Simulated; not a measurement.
## Al₃Ru₄HC: single-point calculation

The run: single-point calculation of Al₃Ru₄HC (slab, 9 atoms in the cell). Method and program: DFT, PBEsol, plane waves, PAW, no spin polarisation.

The structure derives from an entry of the Crystallography Open Database. Figures and captions count atoms from 1; the log counts them from 0 in places.

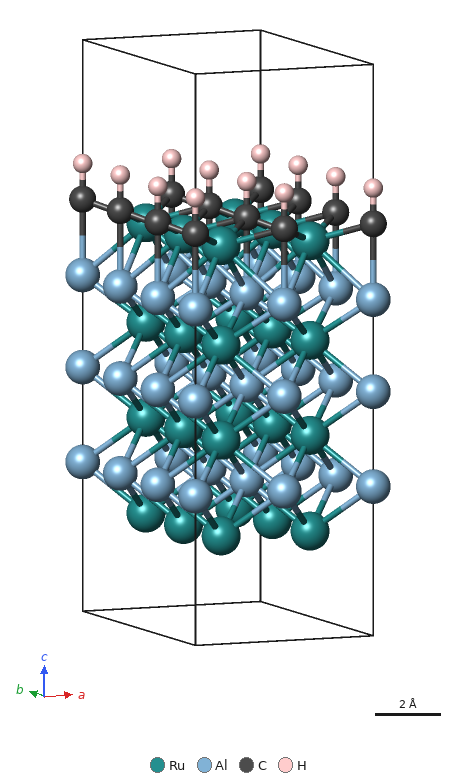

The structure (ball-and-stick view of the 2 × 3 repeat of the cell, with the vacuum cut short, seen slightly off an axis). An atom can appear more than once, as a periodic image.

Input
```yaml
crystal:
  lattice:
    - [2.9764078218, 0.0, 0.0]
    - [0.0, 2.9764078218, 0.0]
    - [0.0, 0.0, 29.0292234653]
  atoms:
    - { symbol: Ru, position: [0.5, 0.5, 0.2928083836] }
    - { symbol: Al, position: [0.0, 0.0, 0.3440740991] }
    - { symbol: Ru, position: [0.5, 0.5, 0.3953398145] }
    - { symbol: Al, position: [0.0, 0.0, 0.4456486656] }
    - { symbol: Ru, position: [0.5, 0.5, 0.4971259573] }
    - { symbol: Al, position: [0.0, 0.0, 0.5442610482] }
    - { symbol: Ru, position: [0.5, 0.5, 0.6037085285] }
    - { symbol: C, position: [0.0, 0.0, 0.6254734787] }
    - { symbol: H, position: [0.0, 0.0, 0.663643618] }
basis:
  ecutwfc: 420
kpoints:
  mp_grid: { grid: [10, 10, 1] }
hamiltonian:
  xc: pbesol
scf:
  occupations: { method: methfessel_paxton, width: 0.025 }
output:
  forces: true
  eigenvalues: true
efield:
  axis: 3
  dipole_correction: true
  ramp_width: 0.04
```

Machine: 2 threads of Intel Xeon (Sapphire Rapids), 64 GiB of memory available, shared host.

Launched with:
```bash
dft run input.yaml --threads 2 --pin off --max-ram 5120MiB --backend cpu --events-out ev --progress --plain --runs-dir out
```

The program's output
```
Engine: dft, x86_64-unknown-linux-gnu
Pseudopotentials: kind: paw
Pseudopotential: Ru, paw, valence charge 16, recommended cutoff 420 eV (normal), Ru.paw
Pseudopotential: Al, paw, valence charge 3, recommended cutoff 420 eV (normal), Al.paw
Pseudopotential: C, paw, valence charge 4, recommended cutoff 420 eV (normal), C.paw
Pseudopotential: H, paw, valence charge 1, recommended cutoff 420 eV (normal), H.paw
Functional definition: PBEsol
  exchange = pbesol_x
  correlation = pbesol_c
Crystal: 9 atoms, lattice volume = 257.170 Å³
Basis set: ecut = 420 eV, 4877 PW (Γ), exchange–correlation on 40×40×400 points (8 copies of the dense FFT grid, shifted against one another)
Bands: 48, of which v1, the nominal top of the filled ones, is band 39 counted from 1 (38 counted from 0)
Symmetry: 8 space group operations
Space group: P4mm (ITA 99), of the structure as read, at distance tolerance 6.4e-5 Å
k-points: 21 of 100
Non-local potential: Ru, projectors of the file, l = 0: 3, l = 1: 2, l = 2: 2, l = 3: 1
Non-local potential: Al, projectors of the file, l = 0: 2, l = 1: 2, l = 2: 1
Non-local potential: C, projectors of the file, l = 0: 2, l = 1: 2, l = 2: 1
Non-local potential: H, projectors of the file, l = 0: 2, l = 1: 1
PAW form: soft (Blöchl's): semilocal exchange-correlation on the pseudo side does not see the compensation charge
PAW frozen core: Ru, regenerated for the run's functional, and the local potential with it (the file was generated under x = pbe(κ = 0.804, μ = 0.2195149727645171), c = pbe(β = 0.06672455060314922))
PAW frozen core: Al, regenerated for the run's functional, and the local potential with it (the file was generated under x = pbe(κ = 0.804, μ = 0.2195149727645171), c = pbe(β = 0.06672455060314922))
PAW frozen core: C, regenerated for the run's functional, and the local potential with it (the file was generated under x = pbe(κ = 0.804, μ = 0.2195149727645171), c = pbe(β = 0.06672455060314922))
PAW one-centre angular grid: Ru, 590 points (default); XC on 64 Gauss nodes
PAW one-centre angular grid: Al, 110 points (default); XC on 64 Gauss nodes
PAW one-centre angular grid: C, 110 points (default); XC on 64 Gauss nodes
PAW one-centre angular grid: H, 110 points (default); XC on 64 Gauss nodes
Initial density: superposition of atomic densities (neutral atoms: chi_scale 0, normalization atom), corrected by the library's trained network
Initial wavefunctions: pseudopotential atomic-orbital guess
Functional: x = pbesol(κ = 0.804, μ = 0.12345679012345678), c = pbesol(β = 0.046)
SCF iter   1: F=—  HF=-25101.978558 eV  |F-HF|=—  |Δ(HF+E_count)|=         —  Δρ=1.14e-2  dr2=6.38e0  ethr=1.77e-3  p=0.023 e·Å  D=1.64e-2 V/Å  ΔV_dip=-0.48 eV  dr2_dipole=3.11e0  V_vac-E_F(+/−)=3.75/4.23 eV  ⟨swp⟩=10.0  Hψ=4777  notcnv=0  defer=2
efield: sawtooth ramp at fractional position 0.9582 (placed from the atoms, in the widest stretch of the axis that holds none; the zero of the levels goes with the place), width 0.0400; the density the first Hamiltonian is built on has a dipole p = 0.023 e·Å; the dipole correction subtracts the counter field D = 1.64e-2 V/Å, which shifts the + side's vacuum level by -0.48 eV against the − side's; the planar-averaged density in the ramp window peaks in size at 3.0e-5 e/Å³
preconditioner: auto → LDOS  [insulator: Δε(μ)=0.038 eV  Ē_g=5.916 eV  σ=0.025 eV  W_gap=0.63  n_scr=48 (ndim 8)  ℏωp=15.7 eV  f_vac=0.545  D(μ)=9.47/eV (n_scr^D=74)  ε∞_Penn≈8.0  β→1.0]
SCF iter   2: F=—  HF=-25102.052032 eV  |F-HF|=—  |Δ(HF+E_count)|=   7.35e-2  S|Δr|=    0.00e0  Δρ=1.47e-2  dr2=3.68e0  ethr=1.77e-3  p=0.088 e·Å  D=6.18e-2 V/Å  ΔV_dip=-1.79 eV  dr2_dipole=1.45e0  V_vac-E_F(+/−)=3.22/5.01 eV  ⟨swp⟩=2.1  Hψ=1535  notcnv=0  defer=66
SCF iter   3: F=—  HF=-25101.914812 eV  |F-HF|=—  |Δ(HF+E_count)|=   1.37e-1  S|Δr|=    0.00e0  Δρ=6.01e-3  dr2=9.90e-1  ethr=1.77e-3  p=0.072 e·Å  D=5.04e-2 V/Å  ΔV_dip=-1.46 eV  dr2_dipole=4.96e-1  V_vac-E_F(+/−)=3.20/4.66 eV  ⟨swp⟩=2.0  Hψ=1062  notcnv=1  defer=64
SCF iter   4: F=—  HF=-25101.994164 eV  |F-HF|=—  |Δ(HF+E_count)|=   7.94e-2  S|Δr|=    0.00e0  Δρ=9.92e-3  dr2=6.73e-1  ethr=1.27e-3  p=0.093 e·Å  D=6.51e-2 V/Å  ΔV_dip=-1.89 eV  dr2_dipole=2.41e-1  V_vac-E_F(+/−)=2.74/4.63 eV  ⟨swp⟩=2.4  Hψ=1663  notcnv=0  defer=61
SCF iter   5: F=—  HF=-25101.905563 eV  |F-HF|=—  |Δ(HF+E_count)|=   8.86e-2  S|Δr|=    0.00e0  Δρ=4.45e-3  dr2=3.21e-1  ethr=8.63e-4  p=0.059 e·Å  D=4.18e-2 V/Å  ΔV_dip=-1.21 eV  dr2_dipole=9.91e-2  V_vac-E_F(+/−)=3.23/4.44 eV  ⟨swp⟩=2.3  Hψ=1482  notcnv=0  defer=61
SCF iter   6: F=—  HF=-25101.901350 eV  |F-HF|=—  |Δ(HF+E_count)|=   4.21e-3  S|Δr|=    0.00e0  Δρ=1.43e-3  dr2=6.42e-2  ethr=4.12e-4  p=0.056 e·Å  D=3.97e-2 V/Å  ΔV_dip=-1.15 eV  dr2_dipole=2.79e-2  V_vac-E_F(+/−)=3.26/4.42 eV  ⟨swp⟩=1.7  Hψ=1117  notcnv=0  defer=65
SCF iter   7: F=—  HF=-25101.901081 eV  |F-HF|=—  |Δ(HF+E_count)|=   2.69e-4  S|Δr|=    0.00e0  Δρ=6.42e-4  dr2=1.33e-2  ethr=8.23e-5  p=0.057 e·Å  D=4.00e-2 V/Å  ΔV_dip=-1.16 eV  dr2_dipole=6.08e-3  V_vac-E_F(+/−)=3.26/4.42 eV  ⟨swp⟩=1.7  Hψ=1206  notcnv=0  defer=70
SCF iter   8: F=—  HF=-25101.901237 eV  |F-HF|=—  |Δ(HF+E_count)|=   1.56e-4  S|Δr|=    0.00e0  Δρ=1.96e-4  dr2=3.38e-4  ethr=1.70e-5  p=0.058 e·Å  D=4.07e-2 V/Å  ΔV_dip=-1.18 eV  dr2_dipole=8.50e-5  V_vac-E_F(+/−)=3.25/4.44 eV  ⟨swp⟩=1.8  Hψ=1193  notcnv=0  defer=70
SCF iter   9: F=—  HF=-25101.901268 eV  |F-HF|=—  |Δ(HF+E_count)|=   3.15e-5  S|Δr|=    0.00e0  Δρ=1.05e-4  dr2=2.35e-4  ethr=4.33e-7  p=0.057 e·Å  D=4.03e-2 V/Å  ΔV_dip=-1.17 eV  dr2_dipole=1.09e-4  V_vac-E_F(+/−)=3.26/4.43 eV  ⟨swp⟩=1.8  Hψ=1275  notcnv=0  defer=70
SCF iter  10: F=—  HF=-25101.901270 eV  |F-HF|=—  |Δ(HF+E_count)|=   2.29e-6  S|Δr|=    0.00e0  Δρ=4.22e-5  dr2=3.72e-5  ethr=3.01e-7  p=0.057 e·Å  D=4.04e-2 V/Å  ΔV_dip=-1.17 eV  dr2_dipole=1.55e-5  V_vac-E_F(+/−)=3.26/4.43 eV  ⟨swp⟩=1.1  Hψ=940  notcnv=0  defer=70
SCF iter  11: F=—  HF=-25101.900752 eV  |F-HF|=—  |Δ(HF+E_count)|=   5.18e-4  S|Δr|=    0.00e0  Δρ=1.16e-5  dr2=9.10e-7  ethr=4.77e-8  p=0.057 e·Å  D=4.04e-2 V/Å  ΔV_dip=-1.17 eV  dr2_dipole=1.05e-7  V_vac-E_F(+/−)=3.26/4.43 eV  ⟨swp⟩=1.6  Hψ=1101  notcnv=0  defer=70
SCF iter  12: F=-25101.900753 eV  HF=-25101.900752 eV  |F-HF|=2.27e-7  |Δ(HF+E_count)|=   3.60e-7  S|Δr|=    0.00e0  Δρ=5.11e-6  dr2=6.53e-8  ethr=1.28e-10  p=0.057 e·Å  D=4.04e-2 V/Å  ΔV_dip=-1.17 eV  dr2_dipole=3.17e-9  V_vac-E_F(+/−)=3.26/4.43 eV  ⟨swp⟩=14.1  Hψ=5759  notcnv=0
SCF 1 converged in 12 iterations: F = -25101.900753 eV  dr2 = 6.53e-8
  greatest PAW one-centre occupation: 0.999 electrons in one spin orbital (limit 2), on the Ru atom at site 0 (counted from 0), in its partial waves of l = 0
```

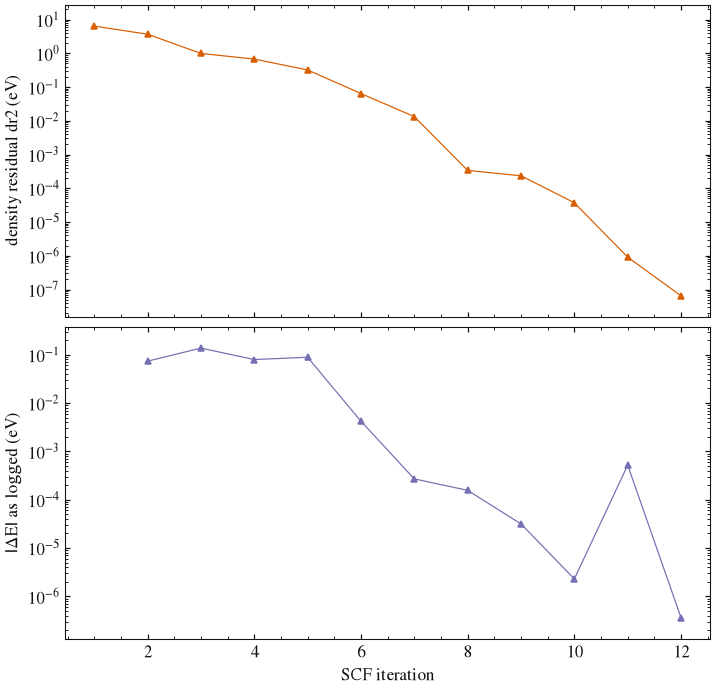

Convergence of the self-consistent field: density residual dr2 and size of the energy change against the SCF iteration. The residual falls at every step.

```
SCF converged after 12 iterations
Stability not checked: this state was not tested for a lower state beside it, because cold or Methfessel-Paxton smearing, or corrected tetrahedra, fill the levels in a way that the test cannot read (fill_not_monotonic; see scf.lower_state_search)
Free energy (F): -25101.900753 eV
Harris-Foulkes:  -25101.900752 eV  (|F-HF|=2.27e-7)
Internal energy: -25101.901159 eV  (E = F + TS)
E sigma→0 (E₀):  -25101.900854 eV
Entropy (-TS):   0.000406 eV (0.045 meV/atom)
Fermi energy:    4.386057 eV
Step filling:    the computed levels leave a gap of 0.0219 eV = 0.9 smearing widths at the electron count; against every level under it full and every level over it empty, smearing changes F+E_penalty+E_count by +0.344 meV and its σ→0 estimate by +0.243 meV
Dipole field:    D = 0.040329 V/Å  (p = 0.057317 e·Å, saw-weighted, corrected)
Work function:   Φ+ = 3.2583 eV   Φ− = 4.4290 eV
Levels:          The Fermi level and band energies are counted from a zero that moves with the ramp; work functions are not
--- Per-component energies (eV) ---
  E_band       = -1414.526273
  E_kinetic    = 2240.540515
  E_local      = -111822.463605  (includes V_loc(G=0)·N_el)
  E_nonlocal   = 1445.358002
  E_hartree    = 54374.025087
  E_xc         = -933.548776
  E_vxc        = -1114.024594  (∫ρ·V_xc dr)
  E_paw        = -15061.908553  (= ΣΔE_a)
  E_vpaw       = -913.734896  (= ΣTr[D̂ρ^β])
  E_aug_tail   = -0.002049  (compensation charges beyond the density's cutoff)
  E_efield     = 0.001156  (sawtooth field / dipole correction)
  E_vefield    = 1.770600  (∫n·V_field dr)
  E_ewald      = 44655.005364
  E_core_change = 1.091702  (= ΣΔE_core)
  E_smearing   = 0.000406  (= −TS)
  E_closure    = 0.000000  (closes the sum)
  Σ components = -25101.900753   (vs F -25101.900753, Δ=0.00e0)
--- Forces (eV/Å), atoms counted from 1 ---
  atom   1  Ru     0.00000000    -0.00000000     0.80763809
  atom   2  Al    -0.00000000    -0.00000000    -0.42087263
  atom   3  Ru    -0.00000000    -0.00000000    -0.37980234
  atom   4  Al    -0.00000000     0.00000000    -0.00810868
  atom   5  Ru     0.00000000    -0.00000000     0.00049788
  atom   6  Al     0.00000000     0.00000000     0.01994576
  atom   7  Ru     0.00000000    -0.00000000     0.01001400
  atom   8  C     -0.00000000    -0.00000000    -0.03047552
  atom   9  H      0.00000000    -0.00000000     0.00107234
  max |Σ_I F_I| component: 9.11e-5 eV/Å
--- Band table (eV; the first three rows and the last of 21) ---
  k-point 0: bands = ["-68.7675", "-67.5228", "-67.4913", "-67.3989", "-38.8655", "-38.8655", "-38.4883", "-37.7144", "-37.6002", "-37.4892", "-37.4892", "-37.4582", "-37.4389", "-37.4389", "-37.3222", "-37.3222", "-9.2821", "-5.3591", "-4.4398", "-3.3942", "-2.0170", "-0.6203", "-0.2200", "0.3719", "0.6222", "1.0238", "1.1269", "1.6690", "1.8878", "1.8878", "2.8124", "2.8124", "3.0225", "3.5357", "3.5357", "4.2551", "4.3620", "4.3620", "4.3966", "4.5825", "4.8600", "5.0135", "5.1617", "5.1617", "6.3186", "7.0989", "7.8090", "8.2307"]
  k-point 1: bands = ["-68.7658", "-67.5212", "-67.4897", "-67.3974", "-38.8874", "-38.8632", "-38.4861", "-37.7119", "-37.5981", "-37.5108", "-37.4874", "-37.4602", "-37.4562", "-37.4371", "-37.3419", "-37.3206", "-9.1519", "-5.1879", "-4.3116", "-3.2717", "-1.9069", "-0.4959", "-0.2486", "0.4375", "0.6857", "1.0826", "1.2134", "1.6098", "1.7608", "1.8559", "2.6164", "2.6676", "2.9701", "3.2229", "3.6297", "4.0148", "4.1535", "4.3634", "4.4168", "4.5847", "4.7067", "4.8582", "4.8897", "5.8066", "6.5033", "7.2172", "7.9906", "8.3852"]
  k-point 2: bands = ["-68.7615", "-67.5170", "-67.4855", "-67.3934", "-38.9443", "-38.8572", "-38.4803", "-37.7052", "-37.5926", "-37.5671", "-37.5153", "-37.4825", "-37.4515", "-37.4322", "-37.3933", "-37.3163", "-8.7914", "-4.7136", "-3.9506", "-2.9153", "-1.6443", "-0.4865", "-0.1351", "0.5896", "0.7843", "0.8405", "1.1217", "1.4136", "1.8705", "2.0601", "2.4709", "2.5884", "2.7704", "3.0544", "3.5164", "3.6212", "3.7019", "3.9213", "4.0239", "4.4138", "4.5365", "4.7134", "4.9907", "6.8802", "7.0093", "7.5137", "8.1491", "8.6309"]
  k-point 20: bands = ["-68.7333", "-67.4893", "-67.4581", "-67.3672", "-39.0591", "-39.0591", "-38.4428", "-37.6851", "-37.6851", "-37.6645", "-37.6317", "-37.6317", "-37.5569", "-37.5035", "-37.5035", "-37.4197", "-7.8885", "-2.5122", "-1.7697", "-1.1012", "-0.7275", "-0.7275", "-0.2044", "-0.2044", "0.4580", "0.5180", "0.5180", "1.3281", "1.6099", "1.6099", "2.3238", "3.1017", "3.1017", "3.7312", "4.5270", "4.6110", "4.6110", "5.2342", "5.7664", "5.8598", "6.1008", "6.5334", "6.5334", "6.9974", "7.6958", "8.4202", "8.4259", "8.6284"]
```

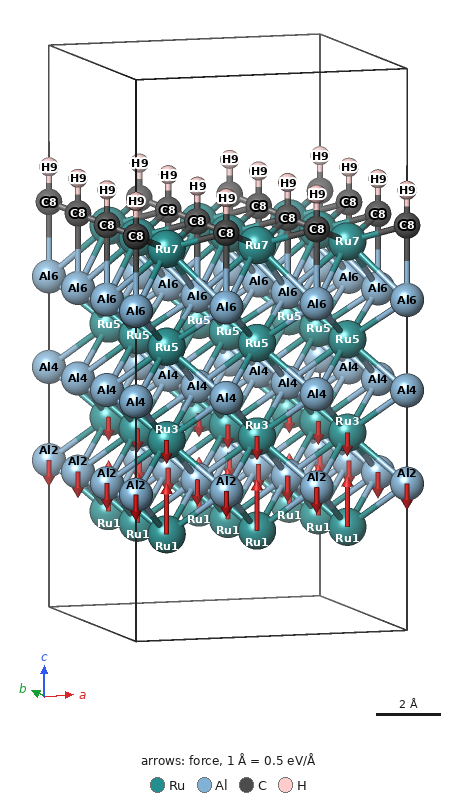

Forces on the atoms as red arrows (ball-and-stick view of the 3 × 3 repeat of the cell, with the vacuum cut short, seen slightly off an axis; atoms are numbered from 1 in the order of the input); the smallest are left out. The largest act on Ru1 (0.81 eV/Å); Al2 (0.42 eV/Å); Ru3 (0.38 eV/Å). The geometry is not a stationary point of this energy.

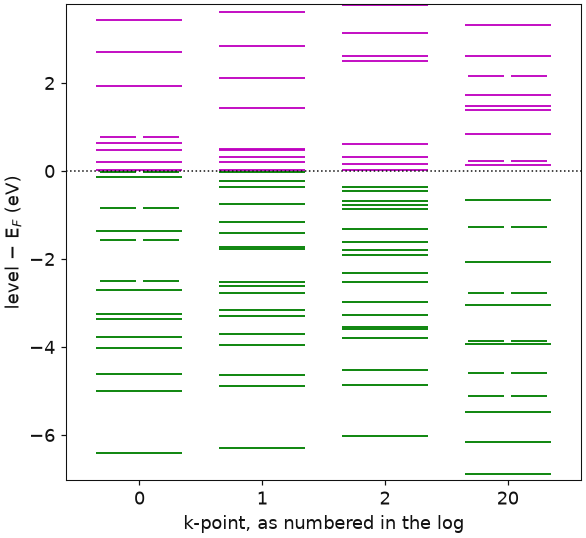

Kohn–Sham levels near the Fermi level (dotted) at the few k-points that the log prints; levels within 0.02 eV of each other stand side by side. The system is metallic on the full mesh.

Key numbers

- outcome: converged
- electrons treated: 78
- free energy: −25101.9008 eV
- Fermi energy: 4.386 eV
- gap on the k-point mesh: none (metallic)
- largest force (length of the vector): 0.808 eV/Å
- wall time: 14 s (CPU time 27 s)
- peak memory: 0.59 GiB

Remarks

Settings chosen away from the usual ones: scf.occupations.method set to methfessel_paxton (from gaussian); scf.occupations.width set to 0.025 (from 0.1).
